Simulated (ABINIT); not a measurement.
# CaF2 (Fluorite): G0W0 in ABINIT against the wavefunction cutoff in GW

Aim: move the wavefunction cutoff in GW of a G0W0 run on CaF2 (Fluorite) over a wide range.

Calculated with ABINIT 10.8.3; PBE and many-body steps on it, plane waves.

### Step 1. The structure

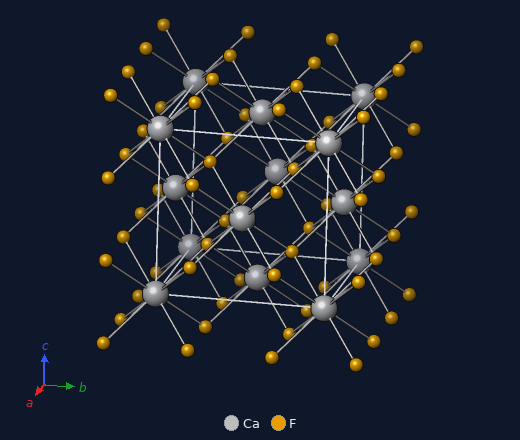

The cell as given, slightly off an axis (calcium light grey, fluorine orange). This picture shows the conventional cell, with its axes. Some periodic images of atoms are drawn too.

Coordinates:

```cif
data_structure
_symmetry_space_group_name_H-M 'P 1'
_symmetry_Int_Tables_number 1
_cell_length_a 3.8622
_cell_length_b 3.8622
_cell_length_c 3.8622
_cell_angle_alpha 60.000
_cell_angle_beta 60.000
_cell_angle_gamma 60.000
_cell_volume 40.74
loop_
_atom_site_label
_atom_site_type_symbol
_atom_site_fract_x
_atom_site_fract_y
_atom_site_fract_z
_atom_site_occupancy
Ca1 Ca 0.00000 0.00000 0.00000 1
F2 F 0.25000 0.25000 0.25000 1
F3 F 0.75000 0.75000 0.75000 1
```

The cell and positions come from the Crystallography Open Database and are kept as given unless a step says otherwise.

### Step 2. Screening, 4×4×4 mesh, 78 bands, screening to 163.3 eV

This step: ABINIT 10.8.3; RPA screening on PBE, plane waves, norm-conserving pseudopotentials.

The RPA dielectric matrix is built and inverted for each q.

File run.abi:

```
acell 3*1.0 Angstrom
rprim 
  0.000000000000 2.731000000000 2.731000000000
  2.731000000000 0.000000000000 2.731000000000
  2.731000000000 2.731000000000 -0.000000000000
ntypat 2
znucl 20 9
natom 3
typat 1 2 2
xred 
  0.000000000000 0.000000000000 0.000000000000
  0.250000000000 0.250000000000 0.250000000000
  0.750000000000 0.750000000000 0.750000000000
pp_dirpath "pseudos"
pseudos "Ca.upf, F.upf"
ecut 36
ngkpt 4 4 4
nshiftk 1
shiftk 0 0 0
kptopt 1
chksymbreak 0
istwfk *1
occopt 1
irdwfk 1
optdriver 3
nband 78
ecuteps 6
inclvkb 2
awtr 1
symchi 1
ecutwfn 10.8
indata_prefix "in"
outdata_prefix "out"
tmpdata_prefix "tmp"
```

Launch:

```bash
$ OMP_NUM_THREADS=1 mpirun -n 8 abinit run.abi > log
```

The log of the run:

```text
.Version 10.8.3 of ABINIT. v10.8.2 released Aug 2026.

 Symmetries : space group Fm -3 m (#225); Bravais cF (face-center cubic)
[... echo of the input left out ...]
== DATASET  1 ==================================================================
-   mpi_nproc: 8, omp_nthreads: 1 (-1 if OMP is not activated)

--- !DatasetInfo
iteration_state: {dtset: 1, }
dimensions: {natom: 3, nkpt: 8, mband: 78, nsppol: 1, nspinor: 1, nspden: 1, mpw: 483, }
cutoff_energies: {ecut:  10.8, pawecutdg:  -1.0, }
electrons: {nelect:   2.40000000E+01, charge:   0.00000000E+00, occopt:   1.00000000E+00, tsmear:   1.00000000E-02, }

 SCREENING: Calculation of the susceptibility and dielectric matrices

 Based on a program developped by R.W. Godby, V. Olevano, G. Onida, and L. Reining.
 Incorporated in ABINIT by V. Olevano, G.-M. Rignanese, and M. Torrent.
.Using double precision arithmetic ; gwpc =  8

[... cell and pseudopotentials left out ...]
--------------------------------------------------------------------------------

 ==== K-mesh for the wavefunctions ====
 Number of points in the irreducible wedge :     8
[... list of points left out ...]
 Together with 48 symmetry operations and time-reversal symmetry
 yields    64 points in the full Brillouin Zone.

 ==== Q-mesh for the screening function ====
 Number of points in the irreducible wedge :     8
[... list of points left out ...]
 Together with 48 symmetry operations and time-reversal symmetry
 yields    64 points in the full Brillouin Zone.

 setmesh: FFT mesh size selected  =    20x   20x   20
          total number of points  =         8000

 vcoul_init : cutoff-mode = AUXILIARY_FUNCTION
 q-points for optical limit:   1
     1)      0.000010    0.000020    0.000030

- screening: taking advantage of time-reversal symmetry
- Maximum band index for partially occupied states nbvw = 12
- Remaining bands to be divided among processors   nbcw = 66
- Number of bands treated by each node ~8

 Number of electrons calculated from density =   23.6962; Expected =   24.0000
 average of density, n =  0.086196
 r_s =    1.4043
 omega_plasma =   28.3204 [eV]

 calculating chi0 at frequencies [eV] :
  1    0.000000E+00    0.000000E+00
  2    0.000000E+00    2.832035E+01

--------------------------------------------------------------------------------
  q-point number  1        q = ( 0.000000, 0.000000, 0.000000) [r.l.u.]
--------------------------------------------------------------------------------
[... chi0 elements left out ...]
 For q-point:  0.000010 0.000020 0.000030
  dielectric constant =   2.2960
  dielectric constant without local fields =   2.4869

  Average fulfillment of the sum rule on Im[epsilon] for q-point    1 :     53.25  [%]
[... wings left out ...]
  q-point number  2        q = ( 0.250000, 0.000000, 0.000000) [r.l.u.]
--------------------------------------------------------------------------------
[... chi0 elements left out ...]
  Average fulfillment of the sum rule on Im[epsilon] for q-point    2 :     67.51  [%]

 [... 6 further q-points ...]
```

Elapsed: 4.1 s, on 8 MPI ranks of Arm Neoverse V2, shared host; peak memory 0.64 GiB; 32 s of CPU time.

This step gave:

```yaml
eps_infinity_with_local_fields_on_this_mesh_along_the_program_s_q_direction: 2.296
the_same_without_local_fields: 2.487
plasma_frequency: 28.32 eV
plane_waves_in_the_screening_matrix: 181
```

Local fields lower ε∞ by 8 %. On a Γ-centred mesh this coarse the value itself is usually too large, while a short band sum pulls it down.

### Step 3. 10.8 Ha

This step: G0W0 on PBE, plane waves, norm-conserving pseudopotentials.

Edit run.abi of step 2 so:

```diff
@@ -24,8 +24,17 @@
 irdwfk 1
-optdriver 3
+optdriver 4
 nband 78
+gwcalctyp 0
+ecutsigx 10.8
+symsigma 1
+nkptgw 2
+kptgw 
+  0.5000000000 0.5000000000 0.0000000000
+  0.0000000000 0.0000000000 0.0000000000
+bdgw 
+  10 14
+  10 15
 ecuteps 6
-inclvkb 2
-awtr 1
-symchi 1
+irdscr 1
+ppmodel 1
 ecutwfn 10.8
```

The log of the run:

```text
.Version 10.8.3 of ABINIT. v10.8.2 released Aug 2026.

 Symmetries : space group Fm -3 m (#225); Bravais cF (face-center cubic)
[... echo of the input left out ...]
== DATASET  1 ==================================================================
-   mpi_nproc: 8, omp_nthreads: 1 (-1 if OMP is not activated)

--- !DatasetInfo
iteration_state: {dtset: 1, }
dimensions: {natom: 3, nkpt: 8, mband: 78, nsppol: 1, nspinor: 1, nspden: 1, mpw: 483, }
cutoff_energies: {ecut:  10.8, pawecutdg:  -1.0, }
electrons: {nelect:   2.40000000E+01, charge:   0.00000000E+00, occopt:   1.00000000E+00, tsmear:   1.00000000E-02, }

 SIGMA: Calculation of the GW corrections

 Based on a program developped by R.W. Godby, V. Olevano, G. Onida, and L. Reining.
 Incorporated in ABINIT by V. Olevano, G.-M. Rignanese, and M. Torrent.
.Using double precision arithmetic ; gwpc =  8

[... cell and pseudopotentials left out ...]
--------------------------------------------------------------------------------

 ==== K-mesh for the wavefunctions ====
 Number of points in the irreducible wedge :     8
[... list of points left out ...]
 Together with 48 symmetry operations and time-reversal symmetry
 yields    64 points in the full Brillouin Zone.

 ==== Q-mesh for screening function ====
 Number of points in the irreducible wedge :     8
[... list of points left out ...]
 Together with 48 symmetry operations and time-reversal symmetry
 yields    64 points in the full Brillouin Zone.

 vcoul_init : cutoff-mode = AUXILIARY_FUNCTION
 q-points for optical limit:   1
     1)      0.000010    0.000020    0.000030
 setmesh: FFT mesh size selected  =    24x   24x   24
          total number of points  =        13824

 Number of electrons calculated from density =   23.6962; Expected =   24.0000
 average of density, n =  0.086196
 r_s =    1.4043
 omega_plasma =   28.3204 [eV]

 === KS Band Gaps ===
  >>>> For spin  1
   Minimum direct gap =   7.5850 [eV], located at k-point      :   0.0000  0.0000  0.0000
   Fundamental gap    =   7.3322 [eV], Top of valence bands at :   0.5000  0.5000  0.0000
                                       Bottom of conduction at :   0.0000  0.0000  0.0000
 SIGMA fundamental parameters:
 PLASMON POLE MODEL  1
 number of plane-waves for SigmaX                  459
 number of plane-waves for SigmaC and W            181
 number of plane-waves for wavefunctions           459
 number of bands                                    78
 number of independent spin polarizations            1
 number of spinorial components                      1
 number of k-points in IBZ                           8
 number of q-points in IBZ                           8
 number of symmetry operations                      48
 number of k-points in BZ                           64
 number of q-points in BZ                           64
 number of frequencies for dSigma/dE                 9
 frequency step for dSigma/dE [eV]                0.25
 number of omega for Sigma on real axis              0
 max omega for Sigma on real axis  [eV]           0.00
 zcut for avoiding poles [eV]                     0.10

 EPSILON^-1 parameters (SCR file):
 dimension of the eps^-1 matrix on file            181
 dimension of the eps^-1 matrix used               181
 number of plane-waves for wavefunctions           459
 number of bands                                    78
 number of q-points in IBZ                           8
 number of frequencies                               2
 number of real frequencies                          1
 number of imag frequencies                          1

 matrix elements of self-energy operator (all in [eV])

 Perturbative Calculation

--- !SelfEnergy_ee
iteration_state: {dtset: 1, }
kpoint     : [   0.500,    0.500,    0.000, ]
spin       : 1
KS_gap     :    8.145
QP_gap     :   12.141
Delta_QP_KS:    3.996
data: !SigmaeeData |
     Band     E0 <VxcDFT>   SigX SigC(E0)      Z dSigC/dE  Sig(E)    E-E0       E
       10   0.851 -21.107 -27.191   4.518   0.833  -0.201 -22.411  -1.304  -0.453
       11   0.851 -21.107 -27.191   4.518   0.833  -0.201 -22.411  -1.304  -0.453
       12   1.210 -21.579 -27.646   4.588   0.833  -0.200 -22.811  -1.232  -0.022
       13   9.354 -12.878  -6.716  -3.030   0.883  -0.133 -10.114   2.765  12.119
       14  10.751 -15.523  -7.942  -3.446   0.878  -0.139 -11.893   3.630  14.381

--- !SelfEnergy_ee
iteration_state: {dtset: 1, }
kpoint     : [   0.000,    0.000,    0.000, ]
spin       : 1
KS_gap     :    7.585
QP_gap     :   10.095
Delta_QP_KS:    2.510
data: !SigmaeeData |
     Band     E0 <VxcDFT>   SigX SigC(E0)      Z dSigC/dE  Sig(E)    E-E0       E
       10   0.957 -21.482 -27.578   4.585   0.832  -0.202 -22.739  -1.257  -0.300
       11   0.957 -21.482 -27.578   4.585   0.832  -0.202 -22.739  -1.257  -0.300
       12   0.957 -21.482 -27.578   4.585   0.832  -0.202 -22.739  -1.257  -0.300
       13   8.542  -9.284  -4.778  -3.100   0.892  -0.122  -8.031   1.253   9.795
       14  10.399 -14.304  -6.855  -3.504   0.880  -0.136 -10.832   3.472  13.871
       15  10.399 -14.304  -6.855  -3.504   0.880  -0.136 -10.832   3.472  13.871

== END DATASET(S) ==============================================================
================================================================================

 -outvars: echo values of variables after computation  --------
           etotal      0.0000000000E+00
            nband          78
             nkpt           8
          spgroup         225
 [... the other variables as echoed above ...]

 Calculation completed.
```

Wall time 3.1 s (8 MPI ranks); peak memory 0.69 GiB; 24 s of CPU time.

This step gave:

- G0W0 gap on the points computed: 9.817 eV
- starting gap on the mesh: 7.332 eV
- k of the valence top: 0.5, 0.5, 0
- k of the conduction bottom: 0, 0, 0
- Z at the valence top: 0.833
- Z at the conduction bottom: 0.892
- least direct G0W0 gap on the computed points: 10.10 eV

### Step 4. Screening, 4×4×4 mesh, 78 bands, screening to 163.3 eV

This step: RPA screening on PBE, plane waves, norm-conserving pseudopotentials.

Edit run.abi of step 3 so:

```diff
@@ -24,18 +24,9 @@
 irdwfk 1
-optdriver 4
+optdriver 3
 nband 78
-gwcalctyp 0
-ecutsigx 10.8
-symsigma 1
-nkptgw 2
-kptgw 
-  0.5000000000 0.5000000000 0.0000000000
-  0.0000000000 0.0000000000 0.0000000000
-bdgw 
-  10 14
-  10 15
 ecuteps 6
-irdscr 1
-ppmodel 1
-ecutwfn 10.8
+inclvkb 2
+awtr 1
+symchi 1
+ecutwfn 18
 indata_prefix "in"
```

The log of the run:

```text
.Version 10.8.3 of ABINIT. v10.8.2 released Aug 2026.

 Symmetries : space group Fm -3 m (#225); Bravais cF (face-center cubic)
[... echo of the input left out ...]
== DATASET  1 ==================================================================
-   mpi_nproc: 8, omp_nthreads: 1 (-1 if OMP is not activated)

--- !DatasetInfo
iteration_state: {dtset: 1, }
dimensions: {natom: 3, nkpt: 8, mband: 78, nsppol: 1, nspinor: 1, nspden: 1, mpw: 1008, }
cutoff_energies: {ecut:  18.0, pawecutdg:  -1.0, }
electrons: {nelect:   2.40000000E+01, charge:   0.00000000E+00, occopt:   1.00000000E+00, tsmear:   1.00000000E-02, }

 SCREENING: Calculation of the susceptibility and dielectric matrices

 Based on a program developped by R.W. Godby, V. Olevano, G. Onida, and L. Reining.
 Incorporated in ABINIT by V. Olevano, G.-M. Rignanese, and M. Torrent.
.Using double precision arithmetic ; gwpc =  8

[... cell and pseudopotentials left out ...]
--------------------------------------------------------------------------------

 ==== K-mesh for the wavefunctions ====
 Number of points in the irreducible wedge :     8
[... list of points left out ...]
 Together with 48 symmetry operations and time-reversal symmetry
 yields    64 points in the full Brillouin Zone.

 ==== Q-mesh for the screening function ====
 Number of points in the irreducible wedge :     8
[... list of points left out ...]
 Together with 48 symmetry operations and time-reversal symmetry
 yields    64 points in the full Brillouin Zone.

 setmesh: FFT mesh size selected  =    24x   24x   24
          total number of points  =        13824

 vcoul_init : cutoff-mode = AUXILIARY_FUNCTION
 q-points for optical limit:   1
     1)      0.000010    0.000020    0.000030

- screening: taking advantage of time-reversal symmetry
- Maximum band index for partially occupied states nbvw = 12
- Remaining bands to be divided among processors   nbcw = 66
- Number of bands treated by each node ~8

 Number of electrons calculated from density =   23.9631; Expected =   24.0000
 average of density, n =  0.087167
 r_s =    1.3991
 omega_plasma =   28.4794 [eV]

 calculating chi0 at frequencies [eV] :
  1    0.000000E+00    0.000000E+00
  2    0.000000E+00    2.847944E+01

--------------------------------------------------------------------------------
  q-point number  1        q = ( 0.000000, 0.000000, 0.000000) [r.l.u.]
--------------------------------------------------------------------------------
[... chi0 elements left out ...]
 For q-point:  0.000010 0.000020 0.000030
  dielectric constant =   2.2018
  dielectric constant without local fields =   2.3825

  Average fulfillment of the sum rule on Im[epsilon] for q-point    1 :     53.93  [%]
[... wings left out ...]
  q-point number  2        q = ( 0.250000, 0.000000, 0.000000) [r.l.u.]
--------------------------------------------------------------------------------
[... chi0 elements left out ...]
  Average fulfillment of the sum rule on Im[epsilon] for q-point    2 :     66.27  [%]

 [... 6 further q-points ...]
```

Wall time 6.5 s (8 MPI ranks); peak memory 0.82 GiB.

Numbers from this step:

- ε∞ with local fields, on this mesh, along the program's q direction: 2.202
- the same without local fields: 2.382
- plasma frequency: 28.48 eV
- plane waves in the screening matrix: 181

### Step 5. 18 Ha

The self-energy is evaluated for the states that the input lists, and the levels follow from it, in one-shot runs by the linearised quasiparticle equation.

This step: G0W0 on PBE, plane waves, norm-conserving pseudopotentials.

Edit run.abi of step 4 so:

```diff
@@ -24,8 +24,17 @@
 irdwfk 1
-optdriver 3
+optdriver 4
 nband 78
+gwcalctyp 0
+ecutsigx 18
+symsigma 1
+nkptgw 2
+kptgw 
+  0.5000000000 0.5000000000 0.0000000000
+  0.0000000000 0.0000000000 0.0000000000
+bdgw 
+  10 14
+  10 15
 ecuteps 6
-inclvkb 2
-awtr 1
-symchi 1
+irdscr 1
+ppmodel 1
 ecutwfn 18
```

The log of the run:

```text
.Version 10.8.3 of ABINIT. v10.8.2 released Aug 2026.

 Symmetries : space group Fm -3 m (#225); Bravais cF (face-center cubic)
[... echo of the input left out ...]
== DATASET  1 ==================================================================
-   mpi_nproc: 8, omp_nthreads: 1 (-1 if OMP is not activated)

--- !DatasetInfo
iteration_state: {dtset: 1, }
dimensions: {natom: 3, nkpt: 8, mband: 78, nsppol: 1, nspinor: 1, nspden: 1, mpw: 1008, }
cutoff_energies: {ecut:  18.0, pawecutdg:  -1.0, }
electrons: {nelect:   2.40000000E+01, charge:   0.00000000E+00, occopt:   1.00000000E+00, tsmear:   1.00000000E-02, }

 SIGMA: Calculation of the GW corrections

 Based on a program developped by R.W. Godby, V. Olevano, G. Onida, and L. Reining.
 Incorporated in ABINIT by V. Olevano, G.-M. Rignanese, and M. Torrent.
.Using double precision arithmetic ; gwpc =  8

[... cell and pseudopotentials left out ...]
--------------------------------------------------------------------------------

 ==== K-mesh for the wavefunctions ====
 Number of points in the irreducible wedge :     8
[... list of points left out ...]
 Together with 48 symmetry operations and time-reversal symmetry
 yields    64 points in the full Brillouin Zone.

 ==== Q-mesh for screening function ====
 Number of points in the irreducible wedge :     8
[... list of points left out ...]
 Together with 48 symmetry operations and time-reversal symmetry
 yields    64 points in the full Brillouin Zone.

 vcoul_init : cutoff-mode = AUXILIARY_FUNCTION
 q-points for optical limit:   1
     1)      0.000010    0.000020    0.000030
 setmesh: FFT mesh size selected  =    27x   27x   27
          total number of points  =        19683

 Number of electrons calculated from density =   23.9631; Expected =   24.0000
[...]
number of omega for Sigma on real axis              0
 max omega for Sigma on real axis  [eV]           0.00
 zcut for avoiding poles [eV]                     0.10

 EPSILON^-1 parameters (SCR file):
 dimension of the eps^-1 matrix on file            181
 dimension of the eps^-1 matrix used               181
 number of plane-waves for wavefunctions           965
 number of bands                                    78
 number of q-points in IBZ                           8
 number of frequencies                               2
 number of real frequencies                          1
 number of imag frequencies                          1

 matrix elements of self-energy operator (all in [eV])

 Perturbative Calculation

--- !SelfEnergy_ee
iteration_state: {dtset: 1, }
kpoint     : [   0.500,    0.500,    0.000, ]
spin       : 1
KS_gap     :    8.145
QP_gap     :   12.403
Delta_QP_KS:    4.259
data: !SigmaeeData |
     Band     E0 <VxcDFT>   SigX SigC(E0)      Z dSigC/dE  Sig(E)    E-E0       E
       10   0.851 -22.415 -29.567   5.026   0.820  -0.220 -24.158  -1.742  -0.891
       11   0.851 -22.415 -29.567   5.026   0.820  -0.220 -24.158  -1.742  -0.891
       12   1.210 -23.004 -30.165   5.113   0.819  -0.220 -24.683  -1.678  -0.469
[...]
--- !SelfEnergy_ee
iteration_state: {dtset: 1, }
kpoint     : [   0.000,    0.000,    0.000, ]
spin       : 1
KS_gap     :    7.585
QP_gap     :   10.415
Delta_QP_KS:    2.830
data: !SigmaeeData |
     Band     E0 <VxcDFT>   SigX SigC(E0)      Z dSigC/dE  Sig(E)    E-E0       E
[...]
14  10.399 -14.754  -7.226  -3.663   0.876  -0.141 -11.367   3.387  13.787
       15  10.399 -14.754  -7.226  -3.663   0.876  -0.141 -11.367   3.387  13.787

== END DATASET(S) ==============================================================
================================================================================

 -outvars: echo values of variables after computation  --------
           etotal      0.0000000000E+00
            nband          78
             nkpt           8
          spgroup         225
 [... the other variables as echoed above ...]

 Calculation completed.
```

Elapsed: 3.3 s, on 8 MPI ranks; peak memory 0.81 GiB; 26 s of CPU time.

Numbers from this step:

| Quantity | Value |
| --- | --- |
| G0W0 gap on the points computed | 10.08 eV |
| starting gap on the mesh | 7.332 eV |
| k of the valence top | 0.5, 0.5, 0 |
| k of the conduction bottom | 0, 0, 0 |
| Z at the valence top | 0.819 |
| Z at the conduction bottom | 0.891 |
| least direct G0W0 gap on the computed points | 10.42 eV |

The gap on the mesh goes from 7.33 eV to 10.08 eV, a correction of +2.75 eV.

[end of part 1 of 2]

[Paths, hosts, dates, memory and timing lines, banners, echoed tables and standing remarks are left out of the program output.]

[Logs are printed without paths, hosts, clocks, repeated set-up lines and the standing remarks that a program may print on its own settings, such as how far it seeks lower states.]

[Runs of the session that timed out or met a known fault of the program may be left out.]

[Hosts, paths, dates, database ids (printed as entryN), source tags and the programs' standing remarks are cut or masked in the printed files.]

[G0W0 gaps are taken among the corrected bands and points alone; a level outside them can change the order at an edge.]

[Where the unnamed code stands beside ABINIT at settings called matched, ABINIT's density can come from a denser mesh and the files from another edition; pairs whose starting gaps differed by over 0.03 eV were left out, so agreement reads better than it is.]
